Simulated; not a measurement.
# C3H6AlBO: a spread of methods and bases, part 2 of 2

Gaussian basis; the settings change from run to run. Earlier steps stand in the parts before.

### Step 7. rPW86-PBE/6-31G*

This run has atoms shaken by 0.15 Å, D4 dispersion.

Input file in.yaml:

```yaml
crystal:
  periodic: [false, false, false]
  atoms:
    - {symbol: O, position_ang: [-0.852828, 0.860059, 1.834490]}
    - {symbol: C, position_ang: [-0.215124, 0.053589, 0.780318]}
    - {symbol: B, position_ang: [-0.364047, -1.575533, 0.411817]}
    - {symbol: C, position_ang: [0.528381, -1.559935, -0.834114]}
    - {symbol: C, position_ang: [-0.023515, -0.009679, -0.458293]}
    - {symbol: Al, position_ang: [0.226251, 1.979862, 0.394356]}
    - {symbol: H, position_ang: [-1.092169, -2.404311, 0.638282]}
    - {symbol: H, position_ang: [-0.006327, -1.942460, -1.650907]}
    - {symbol: H, position_ang: [1.695716, -1.193041, -0.988781]}
    - {symbol: H, position_ang: [-1.005131, 0.552216, -1.159361]}
    - {symbol: H, position_ang: [1.834127, 2.294308, 0.657975]}
    - {symbol: H, position_ang: [-0.727602, 3.077212, -0.406065]}
basis:
  gaussian: {orbitals: "6-31G*"}
hamiltonian: {xc: {name: rPW86-PBE}, dispersion: d4}
output: {forces: true}
```

Run with:

```console
dft run in.yaml --threads 4 --pin off --events-out ev --progress --plain --max-ram 10444MiB
```

Output, shortened:

```text
Functional definition: rPW86-PBE
  name "rPW86-PBE"
  cite "Murray, Lee & Langreth, J. Chem. Theory Comput. 5, 2754 (2009) doi:10.1021/ct900365q"
  cite "Perdew, Burke & Ernzerhof, Phys. Rev. Lett. 77, 3865 (1996) doi:10.1103/PhysRevLett.77.3865"
  parent pbe
[...]
1237 factors; their error is unknown
[...]
mean field -12543.43819795 eV, -460.9628515268 hartree, gradient 2.3e-5 eV, S^2 0.000000; 0 other end points of the search recorded, 0 dependent functions left out
[...]
reference -12543.43832210 eV, -460.9628560892 hartree; 25, 25 occupied and 81, 81 virtual orbitals, 1237 factors
Total energy: -12543.74461962 eV, -460.9741123156 hartree
Atom 0 at    -0.852828     0.860059     1.834490 Å, force     3.298514    -0.285861    -5.015195 eV/Å
Atom 1 at    -0.215124     0.053589     0.780318 Å, force    -3.995870    -3.671174    12.699509 eV/Å
Atom 2 at    -0.364047    -1.575533     0.411817 Å, force     3.552684     2.802355     1.013857 eV/Å
Atom 3 at     0.528381    -1.559935    -0.834114 Å, force     3.243414     4.043570     0.833716 eV/Å
Atom 4 at    -0.023515    -0.009679    -0.458293 Å, force    -3.585615     0.097387   -10.488410 eV/Å
Atom 5 at     0.226251     1.979862     0.394356 Å, force    -0.112473     2.342834     0.923660 eV/Å
Atom 6 at    -1.092169    -2.404311     0.638282 Å, force    -1.985707    -0.777306     0.491552 eV/Å
Atom 7 at    -0.006327    -1.942460    -1.650907 Å, force    -0.126200    -0.811285    -1.985306 eV/Å
Atom 8 at     1.695716    -1.193041    -0.988781 Å, force    -2.797971    -1.902094     0.348757 eV/Å
Atom 9 at    -1.005131     0.552216    -1.159361 Å, force     2.900667    -0.918857     0.865878 eV/Å
Atom 10 at     1.834127     2.294308     0.657975 Å, force    -0.815867    -0.284031    -0.045641 eV/Å
Atom 11 at    -0.727602     3.077212    -0.406065 Å, force     0.424423    -0.635538     0.357623 eV/Å
Dipole moment:     0.050420    -0.293185    -0.547848 e Å
```

Run time: 3.1 s. Hardware: 4 threads of Arm Neoverse V2, shared host.

Largest force 13.810 eV/Å, dipole 2.99 D.

### Step 8. rPW86-PBE/6-31G

Set apart from the defaults: atoms shaken by 0.03 Å, finite nuclei, D3(BJ) dispersion.

Input file in.yaml:

```yaml
crystal:
  periodic: [false, false, false]
  atoms:
    - {symbol: O, position_ang: [-0.587025, 0.784152, 1.769515]}
    - {symbol: C, position_ang: [-0.209629, -0.110005, 0.866788]}
    - {symbol: B, position_ang: [-0.322869, -1.600166, 0.507606]}
    - {symbol: C, position_ang: [0.572212, -1.356342, -0.854413]}
    - {symbol: C, position_ang: [-0.257481, -0.125207, -0.487733]}
    - {symbol: Al, position_ang: [0.232926, 2.003465, 0.627312]}
    - {symbol: H, position_ang: [-1.160787, -2.419543, 0.757922]}
    - {symbol: H, position_ang: [0.260604, -1.852953, -1.750174]}
    - {symbol: H, position_ang: [1.591287, -1.205928, -0.735249]}
    - {symbol: H, position_ang: [-0.888876, 0.419746, -1.184739]}
    - {symbol: H, position_ang: [1.774085, 2.209455, 0.814042]}
    - {symbol: H, position_ang: [-0.766041, 3.002706, -0.165689]}
basis:
  gaussian: {orbitals: 6-31G, nuclear_model: gaussian}
hamiltonian: {xc: {name: rPW86-PBE}, dispersion: d3bj}
```

Launched as before.

Output:

```text
Functional definition: rPW86-PBE
  name "rPW86-PBE"
  cite "Murray, Lee & Langreth, J. Chem. Theory Comput. 5, 2754 (2009) doi:10.1021/ct900365q"
  cite "Perdew, Burke & Ernzerhof, Phys. Rev. Lett. 77, 3865 (1996) doi:10.1103/PhysRevLett.77.3865"
  parent pbe
  exchange = rpw86_x
  correlation = pbe_c
912 factors; integrals over basis functions are off by at most 2.1e-4 eV
mean field evaluation 1: about -12536.0712 eV, gradient 6.0e1 eV
mean field evaluation 2: about -12509.8618 eV, gradient 1.2e2 eV
mean field evaluation 4: about -12544.4160 eV, gradient 1.1e1 eV
mean field evaluation 8: about -12544.7350 eV, gradient 2.4e-1 eV
mean field evaluation 16: about -12544.7133 eV, gradient 1.8e-4 eV
mean field -12544.71331564 eV, -461.0097112376 hartree, gradient 5.8e-5 eV, S^2 0.000000; 0 other end points of the search recorded, 0 dependent functions left out
reference -12544.71343792 eV, -461.0097157313 hartree; 25, 25 occupied and 45, 45 virtual orbitals, 912 factors
Total energy: -12544.97387293 eV, -461.0192865415 hartree
```

Wall time 1.6 s (4 threads of Arm Neoverse V2, shared host).

### Step 9. B3LYP/aug-pcseg-2

This run has atoms shaken by 0.15 Å, D3(BJ) with three-body dispersion, the search for lower states set to off.

Input file in.yaml:

```yaml
crystal:
  periodic: [false, false, false]
  atoms:
    - {symbol: O, position_ang: [-0.582177, 0.534432, 1.679763]}
    - {symbol: C, position_ang: [-0.237799, 0.071144, 1.201686]}
    - {symbol: B, position_ang: [-0.412183, -1.346922, 0.460999]}
    - {symbol: C, position_ang: [0.396032, -1.203947, -0.917814]}
    - {symbol: C, position_ang: [-0.181095, 0.122581, -0.671841]}
    - {symbol: Al, position_ang: [0.004854, 1.997525, 0.828940]}
    - {symbol: H, position_ang: [-1.181057, -2.385800, 0.645820]}
    - {symbol: H, position_ang: [0.180322, -1.883655, -1.930983]}
    - {symbol: H, position_ang: [1.506874, -1.177186, -0.714083]}
    - {symbol: H, position_ang: [-0.932553, 0.498807, -1.043904]}
    - {symbol: H, position_ang: [1.830511, 2.233730, 0.873525]}
    - {symbol: H, position_ang: [-0.746903, 3.026072, -0.241887]}
basis:
  gaussian: {orbitals: aug-pcseg-2}
hamiltonian: {xc: {name: B3LYP}, dispersion: d3bjatm}
scf: {lower_state_search: off}
```

Same command.

Output, shortened:

```text
Functional definition: B3LYP
  name "B3LYP"
  cite "Stephens, Devlin, Chabalowski & Frisch, J. Phys. Chem. 98, 11623 (1994) doi:10.1021/j100096a001"
  cite "Becke, Phys. Rev. A 38, 3098 (1988) doi:10.1103/PhysRevA.38.3098"
  cite "Lee, Yang & Parr, Phys. Rev. B 37, 785 (1988) doi:10.1103/PhysRevB.37.785"
  cite "Vosko, Wilk & Nusair, Can. J. Phys. 58, 1200 (1980) doi:10.1139/p80-159"
[...]
1703 factors; their error is unknown
[...]
mean field -12497.74369462 eV, -459.2836095022 hartree, gradient 3.8e-6 eV, S^2 0.000000; 0 other end points of the search recorded, 0 dependent functions left out
reference -12497.74406243 eV, -459.2836230189 hartree; 25, 25 occupied and 393, 393 virtual orbitals, 1703 factors
Total energy: -12498.21586672 eV, -459.3009615071 hartree
Checks for a lower state left out: stability, starts, cluster_reference, orbital_swaps, neighbouring_geometries, increment
```

It took 6.5 s on 4 threads of Arm Neoverse V2, shared host; peak memory 1.2 GiB.

### Step 10. revPBE/aug-cc-pVTZ

This run has atoms shaken by 0.03 Å, D3(BJ) dispersion.

Input file in.yaml:

```yaml
crystal:
  periodic: [false, false, false]
  atoms:
    - {symbol: O, position_ang: [-0.564897, 0.848219, 1.729806]}
    - {symbol: C, position_ang: [-0.368176, -0.111179, 0.885320]}
    - {symbol: B, position_ang: [-0.290117, -1.558191, 0.469410]}
    - {symbol: C, position_ang: [0.565533, -1.298603, -0.800814]}
    - {symbol: C, position_ang: [-0.292714, -0.141055, -0.505279]}
    - {symbol: Al, position_ang: [0.222247, 1.996219, 0.537725]}
    - {symbol: H, position_ang: [-1.152765, -2.365959, 0.673270]}
    - {symbol: H, position_ang: [0.231522, -1.828491, -1.755478]}
    - {symbol: H, position_ang: [1.597320, -1.196055, -0.783207]}
    - {symbol: H, position_ang: [-0.910403, 0.401188, -1.166022]}
    - {symbol: H, position_ang: [1.764548, 2.295274, 0.719613]}
    - {symbol: H, position_ang: [-0.798383, 3.028097, -0.152431]}
basis:
  gaussian: {orbitals: aug-cc-pVTZ}
hamiltonian: {xc: {name: revPBE}, dispersion: d3bj}
```

The command is unchanged.

Output:

```text
Functional definition: revPBE
  name "revPBE"
  cite "Zhang & Yang, Phys. Rev. Lett. 80, 890 (1998) doi:10.1103/PhysRevLett.80.890"
  cite "Perdew, Burke & Ernzerhof, Phys. Rev. Lett. 77, 3865 (1996) doi:10.1103/PhysRevLett.77.3865"
  parameter kappa = 1.245
  parameter beta = 0.06672455060314922
  exchange = pbe_x(kappa = kappa, mu = beta*pi^2/3)
  correlation = pbe_c(beta = beta)
1781 factors; their error is unknown
mean field evaluation 1: about -12510.7275 eV, gradient 8.3e1 eV
mean field evaluation 2: about -12460.7878 eV, gradient 1.6e2 eV
mean field evaluation 4: about -12526.4020 eV, gradient 1.5e1 eV
mean field evaluation 8: about -12526.8846 eV, gradient 2.6e-1 eV
mean field evaluation 16: about -12526.8418 eV, gradient 4.7e-4 eV
mean field -12526.84177516 eV, -460.3529442389 hartree, gradient 8.3e-5 eV, S^2 0.000000; 0 other end points of the search recorded, 0 dependent functions left out
reference -12526.84186888 eV, -460.3529476829 hartree; 25, 25 occupied and 393, 393 virtual orbitals, 1781 factors
Total energy: -12527.48180373 eV, -460.3764648548 hartree
```

Wall time 6.5 s (4 threads of Arm Neoverse V2, shared host); peak memory 0.86 GiB.

### Step 11. All runs side by side

```tsv
level	charge	multiplicity	geometry	functions	energy (eV)	time
SPW92/def2-SVP	0	1	relaxed	118	-12440.770	0.6 s
HF/cc-pVTZ-DK	0	1	relaxed	268	-12493.842	4.2 s
HSE06/x2c-TZVPPall	0	1	shaken	281	-12521.061	4.3 s
r2SCAN/STO-3G	0	1	relaxed	40	-12369.926	3.1 s
PBE/def2-SVP	0	3	relaxed	118	-12520.129	4 s
rPW86-PBE/6-31G*	0	1	shaken	106	-12543.745	3.1 s
rPW86-PBE/6-31G	0	1	shaken	70	-12544.974	1.6 s
B3LYP/aug-pcseg-2	0	1	shaken	418	-12498.216	6.5 s
revPBE/aug-cc-pVTZ	0	1	shaken	418	-12527.482	6.5 s
```

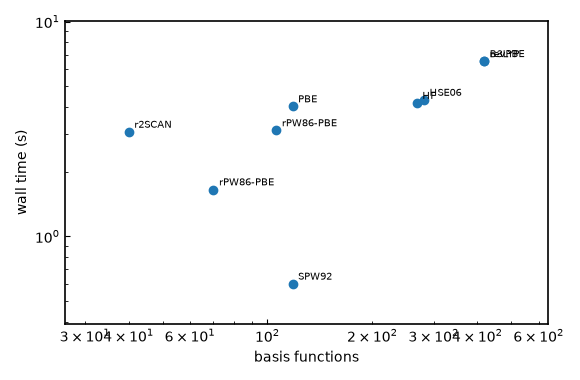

Wall time against the number of basis functions (shared host).

### Step 12. What came out

What follows sums up all 2 parts.

| quantity | value |
| --- | --- |
| runs | 9 |
| quickest | SPW92/def2-SVP, 0.6 s |
| slowest | revPBE/aug-cc-pVTZ, 6.5 s |
| spread of total energies, same state and geometry | 123.9 eV |
| dipole, same state and geometry | 1.47 to 2.12 D |

In words: revPBE/aug-cc-pVTZ took 11 times as long as SPW92/def2-SVP. The jobs differ in tasks and options as well as level. Total energies at one charge and spin differ by 124 eV between levels, so only differences within one level mean anything. Some of these runs are scalar-relativistic and others not, which shifts the totals of all-electron atoms past neon by several eV an atom and more; core potentials, where a basis has them, take the core out of the total altogether. At the PBE0-D4/def2-TZVP geometry and in the same state, the sound runs without point charges leave forces up to 3.04 eV/Å (r2SCAN/STO-3G), against 13.8 eV/Å where the atoms were moved.
